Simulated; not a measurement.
**Geometry relaxation of Al$_{16}$Si (part 1 of 2)**

Al$_{16}$Si (slab, 17 atoms in the cell), computed with DFT PBE+D3(BJ), scalar-relativistic, plane waves, PAW, no spin polarisation.

The structure derives from an entry of the Crystallography Open Database. The input holds or restrains some coordinates. Forces given for the steps count only the free coordinates. It belongs to a series of runs on one base structure; here: Si put near a hollow Al-Al-Al site. Figures and captions count atoms from 1; the log counts them from 0 in places.

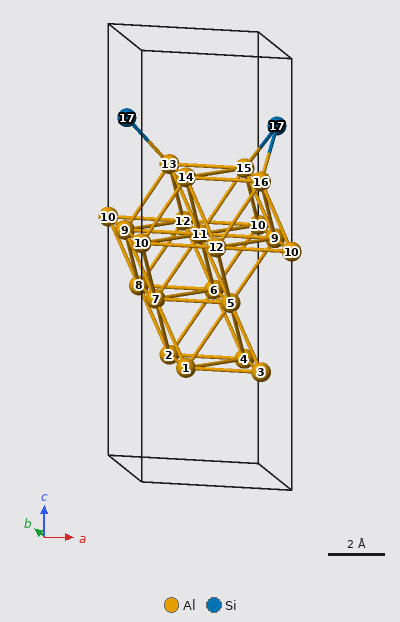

Fig. 1: The starting structure (ball-and-stick view of the cell of the calculation, with the vacuum cut short, seen slightly off an axis; atoms are numbered from 1 in the order of the input). An atom can appear more than once, as a periodic image.

**Summary**

| quantity | value |
| --- | --- |
| outcome | converged under the restraints of the input |
| electrons treated | 52 |
| free energy | −9236.7652 eV |
| work function, top face | 4.71 eV |
| work function, bottom face | 3.98 eV |
| Fermi energy | 0.500 eV |
| gap on the k-point mesh | none (metallic) |
| final volume | 711.53 Å³ |
| work function (upper face) | 4.71 eV |
| largest force (length of the vector) at the end, held atoms and coordinates included | 0.154 eV/Å |
| hardware | 4 threads of Arm Neoverse V2, 24 GiB of memory available, shared host |
| wall time | 76 s (CPU time 4.9 min) |
| peak memory | 1.4 GiB |

**Remarks**

Warnings of the run: the exchange-correlation potential is rough where the density is thin.

**Input file**
```yaml
crystal:
  lattice:
    - [5.6324246419, 0.0, 0.0]
    - [-2.816212321, 4.8778228248, 0.0]
    - [0.0, 0.0, 25.8982831937]
  atoms:
    - { symbol: Al, position: [0.3333333333, 0.1666666667, 0.3282070837] }
    - { symbol: Al, position: [0.3333333333, 0.6666666667, 0.3282070837] }
    - { symbol: Al, position: [0.8333333333, 0.1666666667, 0.3282070837] }
    - { symbol: Al, position: [0.8333333333, 0.6666666667, 0.3282070837] }
    - { symbol: Al, position: [0.6666666667, 0.3333333333, 0.4169939626] }
    - { symbol: Al, position: [0.6666666667, 0.8333333333, 0.4169939626] }
    - { symbol: Al, position: [0.1666666667, 0.3333333333, 0.4169939626] }
    - { symbol: Al, position: [0.1666666667, 0.8333333333, 0.4169939626] }
    - { symbol: Al, position: [0.0, 0.5, 0.5052662663] }
    - { symbol: Al, position: [0.0, 0.0, 0.5052662663] }
    - { symbol: Al, position: [0.5, 0.5, 0.5052662663] }
    - { symbol: Al, position: [0.5, 0.0, 0.5052662663] }
    - { symbol: Al, position: [0.3333333333, 0.6666666667, 0.5952215343] }
    - { symbol: Al, position: [0.3333333333, 0.1666666667, 0.5952215343] }
    - { symbol: Al, position: [0.8333333333, 0.6666666667, 0.5952215343] }
    - { symbol: Al, position: [0.8333333333, 0.1666666667, 0.5952215343] }
    - { symbol: Si, position: [0.0142402721, 0.5071753324, 0.662407455] }
basis:
  ecutwfc: 420
kpoints:
  mp_grid: { grid: [6, 6, 1] }
hamiltonian:
  xc: pbe
  dispersion: d3bj
scf:
  occupations: { method: gaussian, width: 0.1 }
output:
  forces: true
  eigenvalues: true
  write_density: true
  write_potential: true
  elf: true
  volumetric_format: npy
relax:
  adjacent_minimum: "off"
  f_tol: 0.02
  max_steps: 70
  constraints: [{ sites: [0, 1, 2, 3, 4, 5, 6, 7] }]
efield:
  axis: 3
  dipole_correction: true
  ramp_width: 0.04
```

Run as:
```bash
dft run input.yaml --threads 4 --pin off --max-ram 10240MiB --backend cpu --events-out ev --progress --plain --runs-dir out
```

**What the program printed**
```
Engine: dft, aarch64-unknown-linux-gnu
Pseudopotentials: kind: paw
Pseudopotential: Al, paw, valence charge 3, recommended cutoff 420 eV (normal), Al.paw
Pseudopotential: Si, paw, valence charge 4, recommended cutoff 420 eV (normal), Si.paw
Functional definition: PBE
  parameter kappa = 0.804
  parameter beta = 0.06672455060314922
  exchange = pbe_x(kappa = kappa, mu = beta*pi^2/3)
  correlation = pbe_c(beta = beta)
Crystal: 17 atoms, lattice volume = 711.529 Å³
Basis set: ecut = 420 eV, 13899 PW (Γ), exchange–correlation on 80×80×360 points (8 copies of the dense FFT grid, shifted against one another)
Bands: 43, of which v1, the nominal top of the filled ones, is band 26 counted from 1 (25 counted from 0)
Symmetry: 1 space group operations
Space group: P1 (ITA 1), of the structure as read, at distance tolerance 8.9e-5 Å
k-points: 20 of 36 (time reversal used)
Non-local potential: Al, projectors of the file, l = 0: 2, l = 1: 2, l = 2: 1
Non-local potential: Si, projectors of the file, l = 0: 2, l = 1: 2, l = 2: 2
PAW form: soft (Blöchl's): semilocal exchange-correlation on the pseudo side does not see the compensation charge
PAW one-centre angular grid: Al, 110 points (default); XC on 64 Gauss nodes
PAW one-centre angular grid: Si, 110 points (default); XC on 64 Gauss nodes
Initial density: superposition of atomic densities (neutral atoms: chi_scale 0, normalization atom), corrected by the library's trained network
Initial wavefunctions: pseudopotential atomic-orbital guess
Functional: x = pbe(κ = 0.804, μ = 0.2195149727645171), c = pbe(β = 0.06672455060314922)
SCF iter   1: F=—  HF=-9236.615034 eV  |F-HF|=—  |Δ(HF+E_count)|=         —  Δρ=1.73e-3  dr2=1.77e-1  ethr=1.77e-3  p=-0.103 e·Å  D=-2.63e-2 V/Å  ΔV_dip=0.68 eV  dr2_dipole=6.02e-3  V_vac-E_F(+/−)=4.73/4.05 eV  ⟨swp⟩=12.7  Hψ=5616  notcnv=0  defer=5
efield: sawtooth ramp at fractional position 0.9753 (placed from the atoms, in the widest stretch of the axis that holds none; the zero of the levels goes with the place), width 0.0400; the density the first Hamiltonian is built on has a dipole p = -0.103 e·Å; the dipole correction subtracts the counter field D = -2.63e-2 V/Å, which shifts the + side's vacuum level by +0.68 eV against the − side's; the planar-averaged density in the ramp window peaks in size at 9.6e-6 e/Å³
preconditioner: auto → LDOS  [metal: Δε(μ)=0.065 eV  Ē_g=6.484 eV  σ=0.100 eV  W_gap=0.34  n_scr=68 (ndim 8)  ℏωp=10.0 eV  f_vac=0.508  D(μ)=5.87/eV (n_scr^D=10)  β→1.0]
SCF iter   2: F=—  HF=-9236.609181 eV  |F-HF|=—  |Δ(HF+E_count)|=   5.85e-3  Δρ=6.76e-4  dr2=1.73e-2  ethr=3.41e-4  p=-0.105 e·Å  D=-2.66e-2 V/Å  ΔV_dip=0.69 eV  dr2_dipole=9.57e-4  V_vac-E_F(+/−)=4.71/4.02 eV  ⟨swp⟩=1.2  Hψ=1103  notcnv=0  defer=69
SCF iter   3: F=—  HF=-9236.607821 eV  |F-HF|=—  |Δ(HF+E_count)|=   1.36e-3  Δρ=2.71e-4  dr2=3.61e-3  ethr=3.32e-5  p=-0.107 e·Å  D=-2.71e-2 V/Å  ΔV_dip=0.70 eV  dr2_dipole=8.16e-5  V_vac-E_F(+/−)=4.72/4.01 eV  ⟨swp⟩=2.4  Hψ=1262  notcnv=0  defer=69
SCF iter   4: F=—  HF=-9236.607715 eV  |F-HF|=—  |Δ(HF+E_count)|=   1.06e-4  Δρ=5.18e-5  dr2=8.58e-5  ethr=6.93e-6  p=-0.108 e·Å  D=-2.76e-2 V/Å  ΔV_dip=0.71 eV  dr2_dipole=9.92e-6  V_vac-E_F(+/−)=4.72/4.01 eV  ⟨swp⟩=2.6  Hψ=1172  notcnv=0  defer=69
SCF iter   5: F=—  HF=-9236.607725 eV  |F-HF|=—  |Δ(HF+E_count)|=   1.05e-5  Δρ=1.79e-5  dr2=1.08e-5  ethr=1.65e-7  p=-0.110 e·Å  D=-2.79e-2 V/Å  ΔV_dip=0.72 eV  dr2_dipole=5.29e-8  V_vac-E_F(+/−)=4.72/4.00 eV  ⟨swp⟩=2.2  Hψ=1295  notcnv=0  defer=68
iter 6 did not close the SCF: its close was put off until two iterations running show no level that it waits for move by more than its bar (scf_convergence_deferred on its scf_iter line)
SCF iter   6: F=-9236.607726 eV  HF=-9236.607727 eV  |F-HF|=5.82e-7  |Δ(HF+E_count)|=   1.58e-6  Δρ=7.28e-6  dr2=1.47e-6  ethr=1.92e-8  p=-0.110 e·Å  D=-2.80e-2 V/Å  ΔV_dip=0.73 eV  dr2_dipole=4.09e-8  V_vac-E_F(+/−)=4.72/4.00 eV  ⟨swp⟩=32.6  Hψ=9959  notcnv=0
iter 7 did not close the SCF: its close was put off until two iterations running show no level that it waits for move by more than its bar (scf_convergence_deferred on its scf_iter line)
SCF iter   7: F=-9236.607727 eV  HF=-9236.607727 eV  |F-HF|=5.87e-8  |Δ(HF+E_count)|=   8.82e-8  Δρ=1.93e-6  dr2=9.68e-8  ethr=2.83e-9  p=-0.110 e·Å  D=-2.81e-2 V/Å  ΔV_dip=0.73 eV  dr2_dipole=4.21e-9  V_vac-E_F(+/−)=4.72/4.00 eV  ⟨swp⟩=13.3  Hψ=6673  notcnv=0
SCF iter   8: F=-9236.607727 eV  HF=-9236.607727 eV  |F-HF|=1.71e-8  |Δ(HF+E_count)|=   8.94e-8  Δρ=6.87e-7  dr2=9.12e-9  ethr=1.86e-10  p=-0.110 e·Å  D=-2.81e-2 V/Å  ΔV_dip=0.73 eV  dr2_dipole=1.30e-9  V_vac-E_F(+/−)=4.72/3.99 eV  ⟨swp⟩=10.7  Hψ=6017  notcnv=0
SCF 1 converged in 8 iterations: F = -9236.607727 eV  dr2 = 9.12e-9
  greatest PAW one-centre occupation: 0.709 electrons in one spin orbital (limit 2), on the Si atom at site 16 (counted from 0), in its partial waves of l = 0
relax step   1: F+E_penalty+E_count = -9236.60772725 eV  Δ(F+E_penalty+E_count) = +0.000e0 eV  max|allowed force component| = 1.131e0 eV/Å  Δτ_max = 0.0000 Å  (8 SCF iters, dr2 threshold 1.00e-5 eV, accepted)
Initial density: handed on by an earlier stage of this run
Initial wavefunctions: those handed on with the density
iter 1 solved again at ethr=5.34e-4 eV; its pass at ethr=3.10e-3 eV (dr2=2.78e-1 eV) is discarded
SCF iter   1: F=—  HF=-9236.801728 eV  |F-HF|=—  |Δ(HF+E_count)|=         —  Δρ=2.88e-3  dr2=2.56e-1  ethr=5.34e-4  p=-0.110 e·Å  D=-2.81e-2 V/Å  ΔV_dip=0.73 eV  dr2_dipole=1.53e-2  V_vac-E_F(+/−)=4.72/3.99 eV  ⟨swp⟩=1.0  Hψ=3190  notcnv=0  defer=206
efield: sawtooth ramp at fractional position 0.9753 (handed on by an earlier solve), width 0.0400; the density the first Hamiltonian is built on has a dipole p = -0.110 e·Å; the dipole correction subtracts the counter field D = -2.81e-2 V/Å, which shifts the + side's vacuum level by +0.73 eV against the − side's; the planar-averaged density in the ramp window peaks in size at 8.0e-8 e/Å³
preconditioner: auto → LDOS  [metal: Δε(μ)=0.044 eV  Ē_g=6.489 eV  σ=0.100 eV  W_gap=0.24  n_scr=68 (ndim 8)  ℏωp=10.0 eV  f_vac=0.512  D(μ)=6.91/eV (n_scr^D=28)  β→1.0]
SCF iter   2: F=—  HF=-9236.777268 eV  |F-HF|=—  |Δ(HF+E_count)|=   2.45e-2  Δρ=1.98e-3  dr2=8.61e-2  ethr=4.92e-4  p=-0.113 e·Å  D=-2.88e-2 V/Å  ΔV_dip=0.75 eV  dr2_dipole=3.86e-4  V_vac-E_F(+/−)=4.72/3.97 eV  ⟨swp⟩=2.0  Hψ=1276  notcnv=0  defer=206
SCF iter   3: F=—  HF=-9236.759302 eV  |F-HF|=—  |Δ(HF+E_count)|=   1.80e-2  Δρ=4.81e-4  dr2=7.33e-3  ethr=1.66e-4  p=-0.109 e·Å  D=-2.78e-2 V/Å  ΔV_dip=0.72 eV  dr2_dipole=3.45e-4  V_vac-E_F(+/−)=4.69/3.97 eV  ⟨swp⟩=2.2  Hψ=1236  notcnv=0  defer=206
SCF iter   4: F=—  HF=-9236.758027 eV  |F-HF|=—  |Δ(HF+E_count)|=   1.27e-3  Δρ=8.87e-5  dr2=1.61e-4  ethr=1.41e-5  p=-0.112 e·Å  D=-2.84e-2 V/Å  ΔV_dip=0.74 eV  dr2_dipole=6.28e-7  V_vac-E_F(+/−)=4.70/3.97 eV  ⟨swp⟩=2.0  Hψ=1326  notcnv=0  defer=206
SCF iter   5: F=-9236.758086 eV  HF=-9236.758087 eV  |F-HF|=8.40e-7  |Δ(HF+E_count)|=   5.98e-5  Δρ=3.00e-5  dr2=1.22e-5  ethr=1.54e-7  p=-0.113 e·Å  D=-2.86e-2 V/Å  ΔV_dip=0.74 eV  dr2_dipole=6.33e-8  V_vac-E_F(+/−)=4.71/3.97 eV  ⟨swp⟩=26.9  Hψ=10871  notcnv=0
SCF 2 converged in 5 iterations: F = -9236.758086 eV  dr2 = 1.22e-5
  greatest PAW one-centre occupation: 0.708 electrons in one spin orbital (limit 2), on the Si atom at site 16 (counted from 0), in its partial waves of l = 0
relax step   2: F+E_penalty+E_count = -9236.75808640 eV  Δ(F+E_penalty+E_count) = -1.504e-1 eV  max|allowed force component| = 1.951e-1 eV/Å  Δτ_max = 0.1050 Å  (5 SCF iters, dr2 threshold 7.99e-5 eV, accepted)
SCF iter   1: F=—  HF=-9236.764671 eV  |F-HF|=—  |Δ(HF+E_count)|=         —  Δρ=4.16e-4  dr2=8.28e-3  ethr=2.08e-4  p=-0.113 e·Å  D=-2.86e-2 V/Å  ΔV_dip=0.74 eV  dr2_dipole=1.34e-3  V_vac-E_F(+/−)=4.71/3.97 eV  ⟨swp⟩=2.4  Hψ=1678  notcnv=0  defer=209
efield: sawtooth ramp at fractional position 0.9753 (handed on by an earlier solve), width 0.0400; the density the first Hamiltonian is built on has a dipole p = -0.113 e·Å; the dipole correction subtracts the counter field D = -2.86e-2 V/Å, which shifts the + side's vacuum level by +0.74 eV against the − side's; the planar-averaged density in the ramp window peaks in size at 2.5e-7 e/Å³
preconditioner: auto → LDOS  [metal: Δε(μ)=0.066 eV  Ē_g=6.477 eV  σ=0.100 eV  W_gap=0.33  n_scr=68 (ndim 8)  ℏωp=10.0 eV  f_vac=0.511  D(μ)=6.27/eV (n_scr^D=10)  β→1.0]
SCF iter   2: F=—  HF=-9236.763992 eV  |F-HF|=—  |Δ(HF+E_count)|=   6.79e-4  Δρ=2.56e-4  dr2=3.14e-3  ethr=1.59e-5  p=-0.113 e·Å  D=-2.87e-2 V/Å  ΔV_dip=0.74 eV  dr2_dipole=3.23e-4  V_vac-E_F(+/−)=4.72/3.97 eV  ⟨swp⟩=2.4  Hψ=1577  notcnv=0  defer=209
SCF iter   3: F=—  HF=-9236.763686 eV  |F-HF|=—  |Δ(HF+E_count)|=   3.06e-4  Δρ=4.08e-5  dr2=6.59e-5  ethr=6.03e-6  p=-0.112 e·Å  D=-2.84e-2 V/Å  ΔV_dip=0.74 eV  dr2_dipole=2.59e-6  V_vac-E_F(+/−)=4.71/3.97 eV  ⟨swp⟩=2.4  Hψ=1010  notcnv=0  defer=209
SCF iter   4: F=—  HF=-9236.763975 eV  |F-HF|=—  |Δ(HF+E_count)|=   2.89e-4  Δρ=1.06e-5  dr2=2.22e-6  ethr=4.58e-9  p=-0.112 e·Å  D=-2.84e-2 V/Å  ΔV_dip=0.74 eV  dr2_dipole=9.33e-9  V_vac-E_F(+/−)=4.71/3.97 eV  ⟨swp⟩=23.6  Hψ=10033  notcnv=0
SCF iter   5: F=-9236.763976 eV  HF=-9236.763975 eV  |F-HF|=1.62e-7  |Δ(HF+E_count)|=   6.95e-7  Δρ=3.63e-6  dr2=1.92e-7  ethr=4.28e-9  p=-0.112 e·Å  D=-2.84e-2 V/Å  ΔV_dip=0.74 eV  dr2_dipole=1.20e-9  V_vac-E_F(+/−)=4.71/3.98 eV  ⟨swp⟩=14.2  Hψ=7008  notcnv=0
SCF 3 converged in 5 iterations: F = -9236.763976 eV  dr2 = 1.92e-7
relax step   3: F+E_penalty+E_count = -9236.76397558 eV  Δ(F+E_penalty+E_count) = -5.889e-3 eV  max|allowed force component| = 5.672e-2 eV/Å  Δτ_max = 0.0312 Å  (5 SCF iters, dr2 threshold 2.38e-6 eV, accepted)
SCF iter   1: F=—  HF=-9236.765336 eV  |F-HF|=—  |Δ(HF+E_count)|=         —  Δρ=3.51e-4  dr2=1.74e-3  ethr=1.39e-4  p=-0.112 e·Å  D=-2.84e-2 V/Å  ΔV_dip=0.74 eV  dr2_dipole=3.60e-5  V_vac-E_F(+/−)=4.71/3.97 eV  ⟨swp⟩=2.2  Hψ=1640  notcnv=0  defer=209
efield: sawtooth ramp at fractional position 0.9753 (handed on by an earlier solve), width 0.0400; the density the first Hamiltonian is built on has a dipole p = -0.112 e·Å; the dipole correction subtracts the counter field D = -2.84e-2 V/Å, which shifts the + side's vacuum level by +0.74 eV against the − side's; the planar-averaged density in the ramp window peaks in size at 1.5e-7 e/Å³
preconditioner: auto → LDOS  [metal: Δε(μ)=0.065 eV  Ē_g=6.474 eV  σ=0.100 eV  W_gap=0.33  n_scr=68 (ndim 8)  ℏωp=10.0 eV  f_vac=0.511  D(μ)=6.27/eV (n_scr^D=10)  β→1.0]
SCF iter   2: F=—  HF=-9236.764924 eV  |F-HF|=—  |Δ(HF+E_count)|=   4.12e-4  Δρ=1.40e-4  dr2=3.32e-4  ethr=3.34e-6  p=-0.111 e·Å  D=-2.83e-2 V/Å  ΔV_dip=0.73 eV  dr2_dipole=1.07e-5  V_vac-E_F(+/−)=4.71/3.98 eV  ⟨swp⟩=2.4  Hψ=1672  notcnv=0  defer=209
SCF iter   3: F=—  HF=-9236.764889 eV  |F-HF|=—  |Δ(HF+E_count)|=   3.53e-5  Δρ=3.94e-5  dr2=3.42e-5  ethr=6.39e-7  p=-0.111 e·Å  D=-2.82e-2 V/Å  ΔV_dip=0.73 eV  dr2_dipole=4.50e-8  V_vac-E_F(+/−)=4.71/3.98 eV  ⟨swp⟩=2.0  Hψ=1140  notcnv=0  defer=209
SCF iter   4: F=—  HF=-9236.765186 eV  |F-HF|=—  |Δ(HF+E_count)|=   2.97e-4  Δρ=8.54e-6  dr2=1.51e-6  ethr=6.57e-8  p=-0.111 e·Å  D=-2.82e-2 V/Å  ΔV_dip=0.73 eV  dr2_dipole=1.37e-8  V_vac-E_F(+/−)=4.71/3.98 eV  ⟨swp⟩=2.9  Hψ=1470  notcnv=0  defer=209
SCF iter   5: F=-9236.765187 eV  HF=-9236.765186 eV  |F-HF|=1.70e-7  |Δ(HF+E_count)|=   3.55e-7  Δρ=2.86e-6  dr2=9.44e-8  ethr=1.92e-10  p=-0.111 e·Å  D=-2.82e-2 V/Å  ΔV_dip=0.73 eV  dr2_dipole=4.60e-9  V_vac-E_F(+/−)=4.71/3.98 eV  ⟨swp⟩=21.1  Hψ=9213  notcnv=0
SCF 4 converged in 5 iterations: F = -9236.765187 eV  dr2 = 9.44e-8
relax step   4: F+E_penalty+E_count = -9236.76518659 eV  Δ(F+E_penalty+E_count) = -1.211e-3 eV  max|allowed force component| = 5.270e-3 eV/Å  Δτ_max = 0.0321 Å  (5 SCF iters, accepted)
```

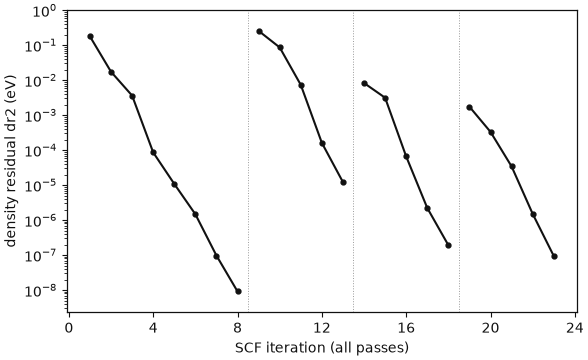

Fig. 2: Convergence of the self-consistent field: density residual dr2 against the SCF iteration. The dotted lines part the SCF passes of the relaxation: geometry steps, rejected trials and re-solves on a re-selected basis. The passes take 8, 5, 5 and 5 iterations.

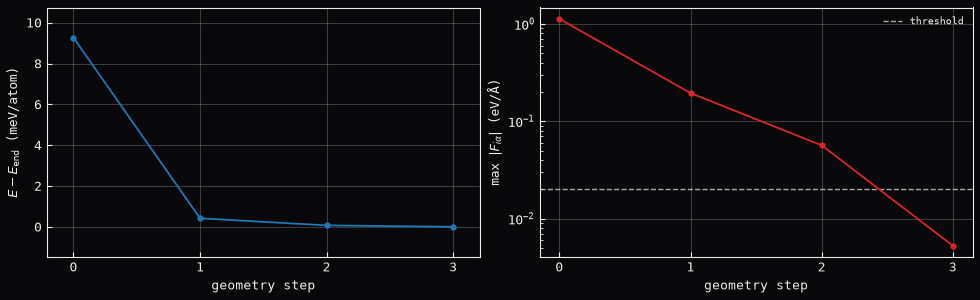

Fig. 3: Progress of the restrained relaxation, step by step (the first geometry is step 0 here and step 1 in the log).

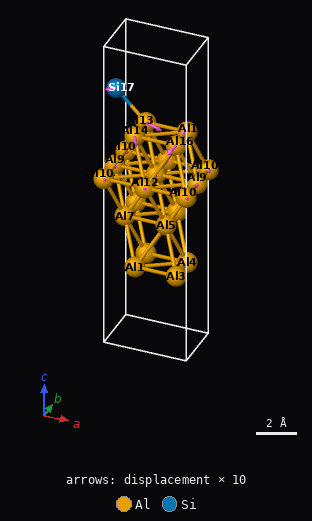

Fig. 4: The starting structure with the displacements as pink arrows, magnified 10 times (ball-and-stick view of the cell of the calculation, with the vacuum cut short, seen slightly off an axis). The atom that moves furthest is Al13 (0.092 Å). By element the largest moves are Al 0.092 Å, Si 0.061 Å. The lattice vectors keep their values. Among the contacts that change: Al13–Al15 2.816 → 2.952 Å, Al13–Si17 2.335 → 2.451 Å, Al15–Si17 2.406 → 2.453 Å, Al10–Al14 2.841 → 2.796 Å. Among the angles that change: Al15–Si17–Al16 71.6° → 73.9°. The energy falls by 9.3 meV per atom in 3 geometry steps. The largest force component goes from 1.1 to 0.0053 eV/Å. (Atoms are counted from 1 in the order of the input.)
